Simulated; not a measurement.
# Charge state +2 of P_B in BP (F-43m), part 2 of 2

Wanted: the geometry of P_B at charge +2 in BP (F-43m), and the states that it brings. We take a cell of 54 host atoms with 1 B taken out and 1 P put in.

Plane-wave PAW DFT, r2SCAN; relaxation and single points of a defect supercell at fixed charge in a uniform background.

So far: The starting structure; Relaxation, r2SCAN.

### Step 3. Single point

Level of this step: plane-wave PAW DFT, r2SCAN; single point of a charged defect supercell on the structure relaxed with r2SCAN; PAW set soft_1.

This run also reports how far each state near the gap is spread.

qp2.point/input.yaml reads:

```yaml
crystal:
  checkpoint: "../qp2.relax.run"
  host: checkpoint
total_charge: 2
basis:
  ecutwfc: 500
  xc_grid: 2
hamiltonian:
  xc: r2scan
  pseudopotentials: { kind: paw, paw: { folder: soft_1 } }
kpoints:
  mp_grid: { grid: [2, 2, 2], shift: [0.5, 0.5, 0.5] }
scf:
  occupations: { method: fixed }
  max_iter: 100
output:
  forces: true
  eigenvalues: true
  charged_corrections:
    epsilon: 9.31
    static_epsilon: 9.42
    defect_position: [0.666667, 0.333333, 0.666667]
  eigenstates: { localisation: true }
  populations: true
  band_densities: [{ bands: [v1, v1] }, { bands: [c1, c1] }]
  write_density: true
  write_potential: true
  volumetric_format: npy
checkpoint:
  read: "../qp2.relax.run"
  write: "../qp2.point.run"
  compress: false
  write_wavefunctions: false
  write_every: 100000
```

Started as:

```
> dft run input.yaml --threads 4 --pin off --max-ram 7536MiB --backend cpu --events-out ev --progress --plain --runs-dir out
```

Numbers of over 12 decimals in the logs are rounded to 6 here.

The log of the run:

```text
[...]
crystal.checkpoint: the structure is that of <dir>, a `relax` run, at its step 5: its result, under r2scan at a charge of 2 e; 54 atoms read, 0 with a starting moment; crystal.structure_sha256 for this input is
[...]
Crystal: 54 atoms, lattice volume = 630.129 Å³
Basis set: ecut = 500 eV, 16049 PW (Γ), exchange–correlation on 144×144×144 points (8 copies of the dense FFT grid, shifted against one another)
Bands: 162, of which v1, the nominal top of the filled ones, is band 108 counted from 1 (107 counted from 0)
Symmetry: 1 space group operations
[...]
k-points: 4 of 8 (time reversal used)
[...]
SCF iter   1: F=—  HF=-25370.732507 eV  |F-HF|=—  |Δ(HF+E_count)|=         —  Δρ=1.92e-6  dr2=1.80e-8  dr2_τ=2.79e-10  ethr=2.64e-11  ⟨swp⟩=3.0  Hψ=1520  notcnv=0
[...]
SCF iter   2: F=-25370.732507 eV  HF=-25370.732507 eV  |F-HF|=4.36e-9  |Δ(HF+E_count)|=   6.96e-9  Δρ=1.20e-6  dr2=7.22e-9  dr2_τ=1.10e-10  ethr=8.32e-12  ⟨swp⟩=8.0  Hψ=3286  notcnv=0
SCF 1 converged in 2 iterations: F = -25370.732507 eV  dr2 = 7.22e-9
[...]
SCF converged after 2 iterations
Free energy (F): -25370.732507 eV
[...]
Internal energy: -25370.732507 eV  (E = F + TS)
E sigma→0 (E₀):  -25370.732507 eV
Fermi energy:    9.139084 eV
[...]
--- Forces (eV/Å), atoms counted from 1 ---
  atom   1  B     -0.00311447    -0.00128959    -0.00165145
  atom   2  P      0.00349547     0.00253330     0.00276340
  [... 19 atoms left out ...]
  atom  22  P      0.00199452     0.00414569     0.00733762
  [... 1 atom left out ...]
  atom  24  P      0.01078905     0.01024484    -0.00812731
  atom  25  B     -0.00608940    -0.00290758     0.00403832
  [... 2 atoms left out ...]
  atom  28  P      0.00312154    -0.00143518     0.00714966
  [... 6 atoms left out ...]
  atom  35  B     -0.00482280    -0.00000338    -0.00421762
  [... 1 atom left out ...]
  atom  37  B     -0.00435225    -0.00342290     0.00089857
  [... 2 atoms left out ...]
  atom  40  P     -0.00150769     0.00014594     0.00419005
  [... 2 atoms left out ...]
  atom  43  B     -0.00425352    -0.00172936     0.00262111
  [... 3 atoms left out ...]
  atom  47  P      0.00937786     0.00072729    -0.00649256
  [... 5 atoms left out ...]
  atom  53  B     -0.00285663     0.00049104    -0.00185170
  [... 1 atom left out ...]
  max |Σ_I F_I| component: 1.36e-3 eV/Å
--- Charged-cell corrections in eV (Makov–Payne, q = +2.000 e, ε = 9.310 of the electrons, 9.420 with the ions) ---
[...]
E_corr1          = +1.042146  (monopole, q²α_M/2εL)
  F Makov-Payne    = n/a  (the rows are of the electrons' constant alone; dft place-levels tells what screens the charge)
[...]
--- Band table (eV) ---
[...]
[... further k-points left out ...]
--- Löwdin populations: 54 sites ---
  site symbol       q [e]
     0      B      3.6201
     1      P      4.2685
  [... 19 atoms left out ...]
    21      P      4.3056
  [... 1 atom left out ...]
    23      P      4.3071
    24      B      3.6243
  [... 2 atoms left out ...]
    27      P      4.3068
  [... 6 atoms left out ...]
    34      B      3.6244
  [... 1 atom left out ...]
    36      B      3.6243
  [... 2 atoms left out ...]
    39      P      4.3065
  [... 2 atoms left out ...]
    42      B      3.6229
  [... 3 atoms left out ...]
    46      P      4.5948
  [... 5 atoms left out ...]
    52      B      3.6230
  [... 1 atom left out ...]
  spilling = 0.008609 (of n_electrons = 216.000000)
--- Band densities, each state counted as filled ---
  window                                       electrons  max residual (eV)  cut levels
  bands: [v1, v1]                               2.000000             2.7e-9           0
  bands: [c1, c1]                               2.000000             2.6e-5           0
```

Wall time 44 s (4 threads of Arm Neoverse N1, shared host); peak memory 2.6 GiB; 2.9 min of CPU time.

From eigenstates.tsv, first k-point; energies on the run's zero. The participation number counts the atoms that a state is spread over, of 54; bands count from 0.

| spin | band | energy (eV) | occupation | participation | largest share on | share |
| --- | --- | --- | --- | --- | --- | --- |
| both | 102 | 7.859 | 2.00 | 46.6 | P26 | 0.03 |
| both | 103 | 8.187 | 2.00 | 52.2 | B33 | 0.03 |
| both | 104 | 8.188 | 2.00 | 52.2 | B3 | 0.03 |
| both | 105 | 8.371 | 2.00 | 49.7 | B21 | 0.03 |
| both | 106 | 9.138 | 2.00 | 51.4 | B31 | 0.03 |
| both | 107 | 9.139 | 2.00 | 51.4 | B39 | 0.03 |
| both | 108 | 10.621 | 0.00 | 22.6 | P47 | 0.11 |
| both | 109 | 10.905 | 0.00 | 24.5 | P47 | 0.14 |
| both | 110 | 10.907 | 0.00 | 24.6 | P47 | 0.13 |
| both | 111 | 11.117 | 0.00 | 22.8 | P47 | 0.13 |
| both | 112 | 11.361 | 0.00 | 42.7 | P40 | 0.05 |

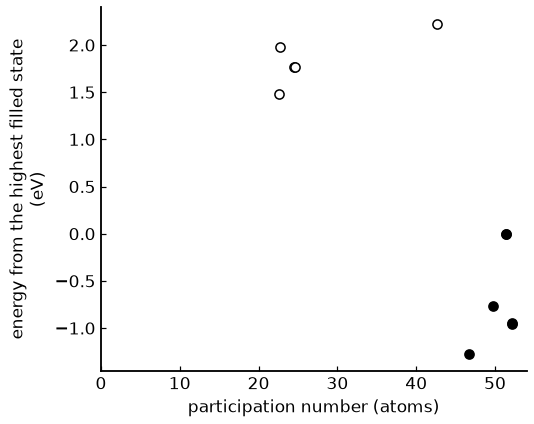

States next to the filling edge at the first k-point: energy against spread. Filled marks are occupied, open marks empty.

Under r2SCAN at the first k-point of a 2×2×2 shifted mesh, the highest filled state is spread over 51 of 54 atoms, and the lowest empty one, 1.48 eV above it, is spread over 23 of 54 atoms.

Löwdin populations of the atoms near the centre, and their excess over far atoms of the same element, which can also hold differences between inequivalent host sites (the log counts sites from 0):

| atom | distance from the centre (Å) | electrons | excess |
| --- | --- | --- | --- |
| P47 | 0.01 | 4.595 | 0.326 |
| P24 | 2.15 | 4.307 | 0.038 |
| P28 | 2.15 | 4.307 | 0.038 |
| P40 | 2.15 | 4.307 | 0.038 |
| P22 | 2.16 | 4.306 | 0.037 |
| B25 | 3.23 | 3.624 | 0.007 |
| B35 | 3.23 | 3.624 | 0.007 |
| B43 | 3.23 | 3.623 | 0.006 |

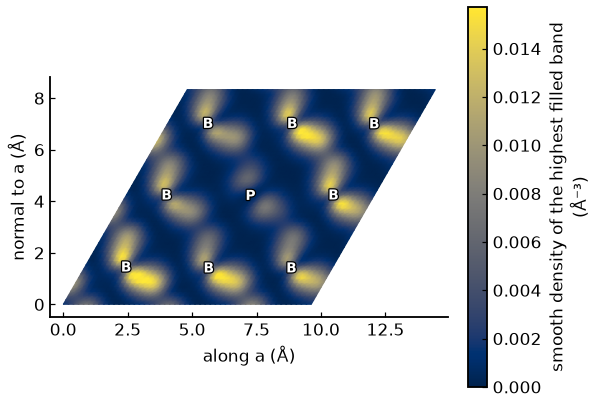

Smooth density of the highest filled band in the ac plane at fractional y = 0.333, through the centre, with atoms of B and P within 0.45 Å of it.

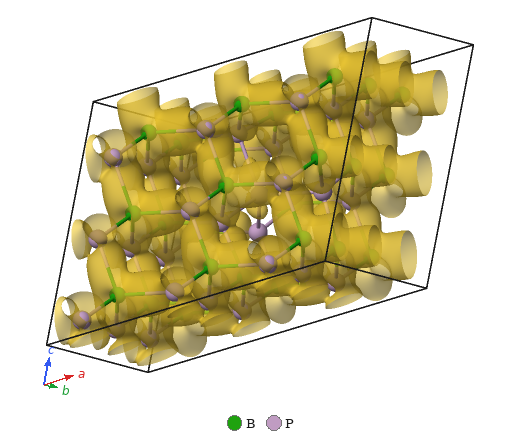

Surface of smooth density of the highest filled band = 0.0047 Å⁻³, which holds about 70 % of the integral of its size.

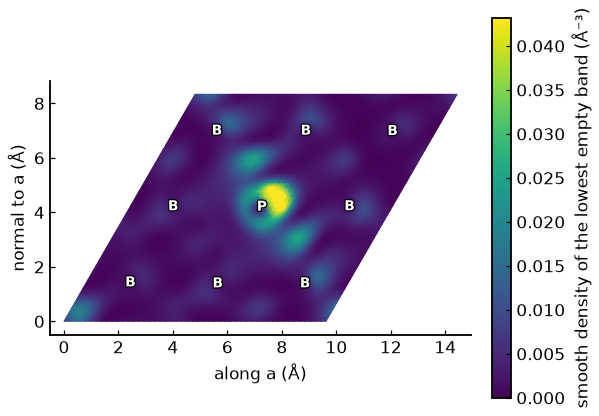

Smooth density of the lowest empty band in the ac plane at fractional y = 0.333, through the centre, with atoms of B and P within 0.45 Å of it.

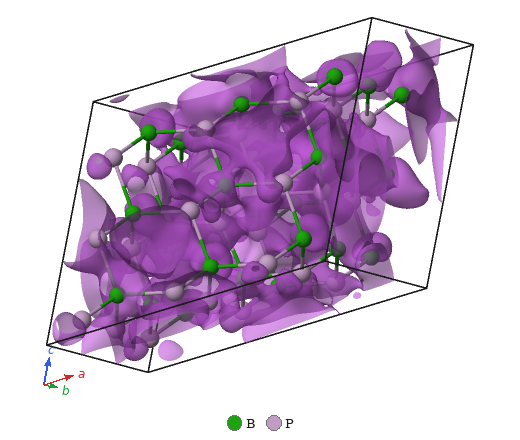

Surface of smooth density of the lowest empty band = 0.0027 Å⁻³, which holds about 70 % of the integral of its size.

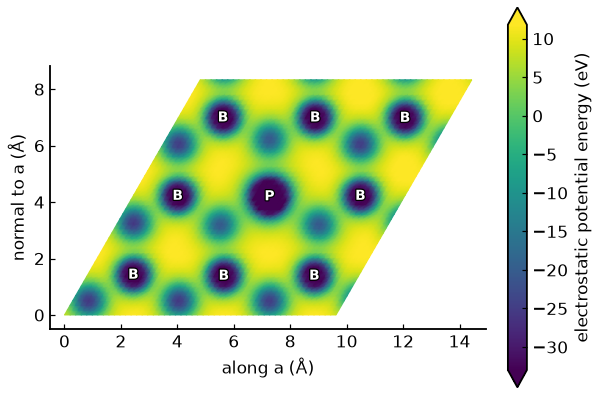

Electrostatic potential energy in the ac plane at fractional y = 0.333, through the centre, with atoms of B and P within 0.45 Å of it. With pseudopotentials it is smooth inside the atoms' cores, unlike the true potential.

From the caveats of place-levels on the r2SCAN run of this state at a 2×2×2 shifted mesh, each cut to its opening words:

- charge +2: it parts from the run at its places by a charge that spreads by about 2.1 Å along one vector (1.4 Å or more is wide), by its potential at epsilon 9.31, taken [...]
- charge +2: its alignment with the host at atomic sites is doubtful: the mean over the far sites moves by -0.1701 eV from their farther parts to their nearer, more than [...]

### Step 4. Summary of results

| Quantity | Value |
| --- | --- |
| charge | +2 |
| total moment | none, the run has no spin polarisation |
| energy gained in the first finished relaxation of this state as set up | 3.55 eV, from the randomly displaced start |
| largest displacement from the ideal sites | 0.19 Å |
| neighbours of P47 | P 2.15, P 2.15, P 2.15, P 2.15, B 3.23, B 3.23, B 3.23, B 3.24, B 3.24, B 3.24, B 3.24, B 3.24, B 3.24, B 3.24 Å |
| move of P47 off its site | 0.01 Å |
| highest filled state at the first k-point | spread over 51 of 54 atoms |
| lowest empty state at the first k-point | 1.48 eV above it, spread over 23 of 54 atoms |

What this shows: At charge +2 the cell relaxes by 3.55 eV from its start (a figure that depends in part on that start) in its first finished relaxation; after the last one (r2SCAN) atoms stand up to 0.19 Å from the ideal sites; at the first k-point the highest filled state is spread over 51 of 54 atoms and the lowest empty one lies 1.48 eV above it. place-levels (r2SCAN) holds charge +2 at 0 μB, and puts (+2/+1) at 0.61 eV above the valence top, with a gap of 1.41 eV. The energy fell by 3.548 eV from the randomly displaced start; against the sites as typed, P22 ends farthest off, by 0.19 Å, once the mean shift is taken out. Against a neutral run at the same places, place-levels reads the difference in charge as wide (2.13 Å where it is widest against the cell, wide from 1.36 Å); the carrier so read can be that of either run. Keep in mind: r2SCAN makes the gap too small and tends to spread out bound carriers.

[Logs are printed without paths, hosts, clocks, repeated set-up lines and the standing remarks that a program may print on its own settings, such as how far it seeks lower states.]

[Hosts, paths, dates, database ids (printed as entryN), source tags and the programs' standing remarks are cut or masked in the printed files.]

[A defect's name tells the site on which it was built; relaxed atoms can leave that site.]

[For some hosts the program warned that the k-mesh of the response run may be too coarse for force constants and the static dielectric constant; such warnings are not shown here.]
